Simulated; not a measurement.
**C2H6IIn: a spread of methods and bases**

How do the results and run time of C2H6IIn respond when the settings are drawn wide?

Program: an electronic-structure code, Gaussian basis. Level of theory: the settings change from run to run. These are calculated values, not measurements.

## 1. The geometry

The geometry comes from an earlier relaxation with PBE0-D4 in a triple-zeta def2 set; it is a stationary point, not always the lowest conformer. In, I take a core potential in def2 sets; no spin-orbit term is included.

SMILES `[CH3][In]([CH3])[I]`, 10 atoms, charge 0, spin multiplicity 1.

Atoms are counted from 1 here; the program's logs count them from 0.

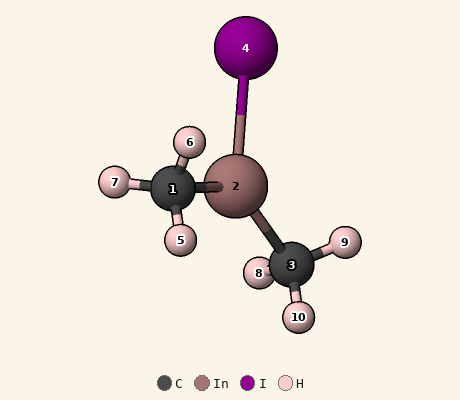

The geometry (carbon dark grey, indium brown, iodine purple, hydrogen pink); atoms are numbered from 1 in the order of the file.

## 2. B97M-V/def2-SVPD

File in.yaml:

```yaml
crystal:
  periodic: [false, false, false]
  atoms:
    - {symbol: C, position_ang: [-0.587474, 1.811348, -0.653023]}
    - {symbol: In, position_ang: [-0.265711, -0.259185, -0.220933]}
    - {symbol: C, position_ang: [1.073365, -1.406116, 0.990946]}
    - {symbol: I, position_ang: [-2.029850, -1.840449, -1.526763]}
    - {symbol: H, position_ang: [0.261594, 2.422621, -0.347810]}
    - {symbol: H, position_ang: [-0.763206, 1.926955, -1.722522]}
    - {symbol: H, position_ang: [-1.479585, 2.144717, -0.119682]}
    - {symbol: H, position_ang: [0.525224, -1.782156, 1.856617]}
    - {symbol: H, position_ang: [1.429842, -2.259263, 0.413599]}
    - {symbol: H, position_ang: [1.919002, -0.809572, 1.332571]}
basis:
  gaussian: {orbitals: def2-SVPD}
hamiltonian: {xc: {name: B97M-V}}
```

Command:

```sh
dft run in.yaml --threads 4 --pin off --events-out ev --progress --plain --max-ram 10444MiB
```

Output:

```text
Functional definition: B97M-V
  name "B97M-V"
  cite "Mardirossian & Head-Gordon, J. Chem. Phys. 142, 074111 (2015) doi:10.1063/1.4907719"
  cite "Becke, J. Chem. Phys. 107, 8554 (1997) doi:10.1063/1.475007"
  cite "Vydrov & Van Voorhis, J. Chem. Phys. 133, 244103 (2010) doi:10.1063/1.3521275"
  # Of w^i u^j: cxij and so on, Table III.
  parameter cx00 = 1.000
  parameter cx01 = 1.308
  parameter cx02 = 1.901
  parameter cx10 = 0.416
  parameter cx11 = 3.070
  parameter css00 = 1.000
  parameter css02 = -1.855
  parameter css10 = -5.668
  parameter css32 = -20.497
  parameter css42 = -20.364
  parameter cos00 = 1.000
  parameter cos01 = 1.573
  parameter cos03 = -6.298
  parameter cos10 = 2.535
  parameter cos32 = -6.427
  parameter b = 6.0
  parameter c = 0.01
  gx(w, u) = cx00 + cx01*u + cx02*u^2 + (cx10 + cx11*u)*w
  gss(w, u) = css00 + css02*u^2 + css10*w + (css32*w^3 + css42*w^4)*u^2
  gos(w, u) = cos00 + cos01*u + cos03*u^3 + cos10*w + cos32*w^3*u^2
  exchange = spin_sum(e_x_unif_s*gx(b97_w, b97_u_x))
  correlation = spin_sum(e_c_pw_mod_same_spin*gss(b97_w, b97_u_same))
      + integral(e_c_pw_mod_opposite_spin*gos(b97_w_opposite, b97_u_opposite)) + vv10(b, c)
1456 factors; their error is unknown
mean field evaluation 1: about -15433.8258 eV, gradient 6.8e1 eV
mean field evaluation 2: about -15419.6478 eV, gradient 9.1e1 eV
mean field evaluation 4: about -15446.0103 eV, gradient 4.7e0 eV
mean field evaluation 8: about -15446.0449 eV, gradient 1.7e-1 eV
mean field evaluation 16: about -15446.0450 eV, gradient 2.5e-5 eV
mean field -15446.04501894 eV, -567.6316847408 hartree, gradient 2.6e-5 eV, S^2 0.000000; 0 other end points of the search recorded, 0 dependent functions left out
reference -15446.04511926 eV, -567.6316884274 hartree; 32, 32 occupied and 123, 123 virtual orbitals, 1456 factors
Total energy: -15446.04511926 eV, -567.6316884274 hartree
```

Wall time 5.5 s (4 threads of AMD EPYC 7B13, shared host); peak memory 0.33 GiB.

## 3. wB97X/def2-mTZVP

Set apart from the defaults: charge -1, multiplicity 2, restricted open-shell orbitals, high accuracy.

Edit in.yaml of step 2 so:

```diff
@@ -14,3 +14,6 @@
 basis:
-  gaussian: {orbitals: def2-SVPD}
-hamiltonian: {xc: {name: B97M-V}}
+  gaussian: {orbitals: def2-mTZVP}
+total_charge: -1
+magnetization: {spin_polarized: false, initial_magnetization: 1}
+hamiltonian: {xc: {name: wB97X}}
+accuracy: high
```

Launched as before.

Output (excerpt; [...] marks lines left out):

```text
Functional definition: wB97X
  name "wB97X"
  cite "Chai & Head-Gordon, J. Chem. Phys. 128, 084106 (2008) doi:10.1063/1.2834918"
  cite "Becke, J. Chem. Phys. 107, 8554 (1997) doi:10.1063/1.475007"
[...]
  # The coefficients of nought are those of the uniform gas.
[...]
      + exact_x_lr(omega)
[...]
      + integral(e_c_pw_opposite_spin*poly(b97_u_opposite, 1, cos1, cos2, cos3, cos4))
2645 factors; integrals over basis functions are off by at most 1.1e-8 eV
582 factors; integrals over basis functions are off by at most 1.8e-9 eV
[...]
mean field -15447.97958313 eV, -567.7027786633 hartree, gradient 1.4e-8 eV, S^2 0.750000; 2 other end points of the search recorded, 0 dependent functions left out
reference -15447.97958203 eV, -567.7027786229 hartree; 33, 32 occupied and 95, 96 virtual orbitals, 2645 factors
Total energy: -15447.97958203 eV, -567.7027786229 hartree
```

It took 41 s on 4 threads of AMD EPYC 7B13, shared host; peak memory 1.6 GiB.

## 4. PBEsol/ANO-RCC-VTZP

Set apart from the defaults: a point charge of 0.50 e beside it, relativity set to scalar, the search for lower states set to off.

Edit in.yaml of step 3 so:

```diff
@@ -14,6 +14,5 @@
 basis:
-  gaussian: {orbitals: def2-mTZVP}
-total_charge: -1
-magnetization: {spin_polarized: false, initial_magnetization: 1}
-hamiltonian: {xc: {name: wB97X}}
-accuracy: high
+  gaussian: {orbitals: ANO-RCC-VTZP, point_charges: [{charge: 0.50, position_ang: [4.732, 0.654, -0.362]}]}
+hamiltonian: {xc: {name: PBEsol}, pseudopotentials: {relativity: scalar}}
+scf: {lower_state_search: off}
+output: {forces: true}
```

Launched as before.

Output (excerpt; [...] marks lines left out):

```text
Functional definition: PBEsol
  name "PBEsol"
  cite "Perdew et al., Phys. Rev. Lett. 100, 136406 (2008) doi:10.1103/PhysRevLett.100.136406"
  cite "Perdew, Burke & Ernzerhof, Phys. Rev. Lett. 77, 3865 (1996) doi:10.1103/PhysRevLett.77.3865"
  parent pbesol
[...]
1996 factors; their error is unknown
[...]
mean field -355633.87229688 eV, -13069.3037496138 hartree, gradient 1.6e-6 eV, S^2 0.000000; 0 other end points of the search recorded, 0 dependent functions left out
[...]
reference -355633.87237519 eV, -13069.3037524918 hartree; 60, 60 occupied and 220, 220 virtual orbitals, 1996 factors
Total energy: -355633.87237519 eV, -13069.3037524918 hartree
Relativity: scalar
Atom 0 at    -0.587474     1.811348    -0.653023 Å, force     0.124097    -0.247216     0.041564 eV/Å
Atom 1 at    -0.265711    -0.259185    -0.220933 Å, force    -0.296438    -0.064323    -0.088050 eV/Å
Atom 2 at     1.073365    -1.406116     0.990946 Å, force    -0.070841     0.150580    -0.222824 eV/Å
Atom 3 at    -2.029850    -1.840449    -1.526763 Å, force     0.120965     0.080006     0.074342 eV/Å
Atom 4 at     0.261594     2.422621    -0.347810 Å, force     0.219656     0.188597     0.099920 eV/Å
Atom 5 at    -0.763206     1.926955    -1.722522 Å, force    -0.053739    -0.001056    -0.286534 eV/Å
Atom 6 at    -1.479585     2.144717    -0.119682 Å, force    -0.228230     0.048847     0.153474 eV/Å
Atom 7 at     0.525224    -1.782156     1.856617 Å, force    -0.143910    -0.071683     0.216953 eV/Å
Atom 8 at     1.429842    -2.259263     0.413599 Å, force     0.069294    -0.250703    -0.161570 eV/Å
Atom 9 at     1.919002    -0.809572     1.332571 Å, force     0.236600     0.175080     0.172504 eV/Å
Dipole moment:     0.266276     0.373980     0.320718 e Å
Checks for a lower state left out: stability, starts, cluster_reference, orbital_swaps, neighbouring_geometries, increment
```

It took 7 s on 4 threads of AMD EPYC 7B13, shared host; peak memory 0.78 GiB.

Largest force 0.341 eV/Å, dipole 2.69 D.

## 5. wB97X-V/def2-SVP

Set apart from the defaults: unrestricted orbitals, the search for lower states set to light.

Edit in.yaml of step 4 so:

```diff
@@ -14,5 +14,6 @@
 basis:
-  gaussian: {orbitals: ANO-RCC-VTZP, point_charges: [{charge: 0.50, position_ang: [4.732, 0.654, -0.362]}]}
-hamiltonian: {xc: {name: PBEsol}, pseudopotentials: {relativity: scalar}}
-scf: {lower_state_search: off}
+  gaussian: {orbitals: def2-SVP}
+magnetization: {spin_polarized: true, initial_magnetization: 0}
+hamiltonian: {xc: {name: wB97X-V}}
+scf: {lower_state_search: light}
 output: {forces: true}
```

Launched as before.

Output (excerpt; [...] marks lines left out):

```text
Functional definition: wB97X-V
  name "wB97X-V"
  cite "Mardirossian & Head-Gordon, Phys. Chem. Chem. Phys. 16, 9904 (2014) doi:10.1039/C3CP54374A"
  cite "Becke, J. Chem. Phys. 107, 8554 (1997) doi:10.1063/1.475007"
  cite "Vydrov & Van Voorhis, J. Chem. Phys. 133, 244103 (2010) doi:10.1063/1.3521275"
[...]
      + integral(e_c_pw_opposite_spin*poly(b97_u_opposite, cos0, cos1)) + vv10(b, c)
1279 factors; integrals over basis functions are off by at most 1.2e-3 eV
327 factors; integrals over basis functions are off by at most 7.7e-6 eV
[...]
mean field -15444.85950844 eV, -567.5881180333 hartree, gradient 5.0e-5 eV, S^2 0.000000; 0 other end points of the search recorded, 0 dependent functions left out
[...]
reference -15444.85950636 eV, -567.5881179570 hartree; 32, 32 occupied and 78, 78 virtual orbitals, 1279 factors
Total energy: -15444.85950636 eV, -567.5881179570 hartree
Atom 0 at    -0.587474     1.811348    -0.653023 Å, force     0.092190    -0.367962     0.097297 eV/Å
Atom 1 at    -0.265711    -0.259185    -0.220933 Å, force    -0.047158    -0.040096    -0.029608 eV/Å
Atom 2 at     1.073365    -1.406116     0.990946 Å, force    -0.222032     0.242691    -0.214155 eV/Å
Atom 3 at    -2.029850    -1.840449    -1.526763 Å, force    -0.013595    -0.010000    -0.007920 eV/Å
Atom 4 at     0.261594     2.422621    -0.347810 Å, force     0.274634     0.238047     0.094515 eV/Å
Atom 5 at    -0.763206     1.926955    -1.722522 Å, force    -0.064556     0.069349    -0.365341 eV/Å
Atom 6 at    -1.479585     2.144717    -0.119682 Å, force    -0.298402     0.135565     0.166145 eV/Å
Atom 7 at     0.525224    -1.782156     1.856617 Å, force    -0.162929    -0.140973     0.299451 eV/Å
Atom 8 at     1.429842    -2.259263     0.413599 Å, force     0.139600    -0.303195    -0.175654 eV/Å
Atom 9 at     1.919002    -0.809572     1.332571 Å, force     0.302247     0.176574     0.135270 eV/Å
Dipole moment:     0.496101     0.448075     0.373601 e Å
```

It took 8 s on 4 threads of AMD EPYC 7B13, shared host; peak memory 0.61 GiB.

Largest force 0.393 eV/Å, dipole 3.68 D, ⟨S²⟩ 0.000.

## 6. PBE0-DH/def2-SVP

Edit in.yaml of step 5 so:

```diff
@@ -15,5 +15,3 @@
   gaussian: {orbitals: def2-SVP}
-magnetization: {spin_polarized: true, initial_magnetization: 0}
-hamiltonian: {xc: {name: wB97X-V}}
-scf: {lower_state_search: light}
+hamiltonian: {xc: {name: PBE0-DH}}
 output: {forces: true}
```

The command is unchanged.

Output (excerpt; [...] marks lines left out):

```text
Functional definition: PBE0-DH
  name "PBE0-DH"
  cite "Brémond & Adamo, J. Chem. Phys. 135, 024106 (2011) doi:10.1063/1.3604569"
  cite "Perdew, Burke & Ernzerhof, Phys. Rev. Lett. 77, 3865 (1996) doi:10.1103/PhysRevLett.77.3865"
[...]
1279 factors; integrals over basis functions are off by at most 1.2e-3 eV
[...]
mean field -15436.49505234 eV, -567.2807299415 hartree, gradient 5.8e-6 eV, S^2 0.000000; 0 other end points of the search recorded, 0 dependent functions left out
10 core orbitals not correlated: weight in the atoms' cores, before any rotation towards them, 1.000 or more for the frozen orbitals, at most 0.000 for the correlated occupied ones
reference -15436.49507410 eV, -567.2807307409 hartree; 22, 22 occupied and 78, 78 virtual orbitals, 1279 factors
second order -16.89671972 eV of doubles, -0.00000000 eV of singles
[...]
Total energy: -15438.60716406 eV, -567.3583486155 hartree
Atom 0 at    -0.587474     1.811348    -0.653023 Å, force     0.043514    -0.144713     0.047481 eV/Å
Atom 1 at    -0.265711    -0.259185    -0.220933 Å, force    -0.021586    -0.018537    -0.013463 eV/Å
Atom 2 at     1.073365    -1.406116     0.990946 Å, force    -0.085606     0.106834    -0.081373 eV/Å
Atom 3 at    -2.029850    -1.840449    -1.526763 Å, force    -0.041996    -0.035495    -0.029068 eV/Å
Atom 4 at     0.261594     2.422621    -0.347810 Å, force     0.136851     0.120029     0.046770 eV/Å
Atom 5 at    -0.763206     1.926955    -1.722522 Å, force    -0.030834     0.037365    -0.181627 eV/Å
Atom 6 at    -1.479585     2.144717    -0.119682 Å, force    -0.146173     0.068024     0.080632 eV/Å
Atom 7 at     0.525224    -1.782156     1.856617 Å, force    -0.078446    -0.069829     0.148125 eV/Å
Atom 8 at     1.429842    -2.259263     0.413599 Å, force     0.072626    -0.150509    -0.085803 eV/Å
Atom 9 at     1.919002    -0.809572     1.332571 Å, force     0.151650     0.086831     0.068326 eV/Å
Dipole moment:     0.492987     0.445455     0.371658 e Å
```

It took 4 s on 4 threads of AMD EPYC 7B13, shared host; peak memory 0.34 GiB.

Largest force 0.188 eV/Å, dipole 3.66 D.

(Part 1 of 2 ends here.)
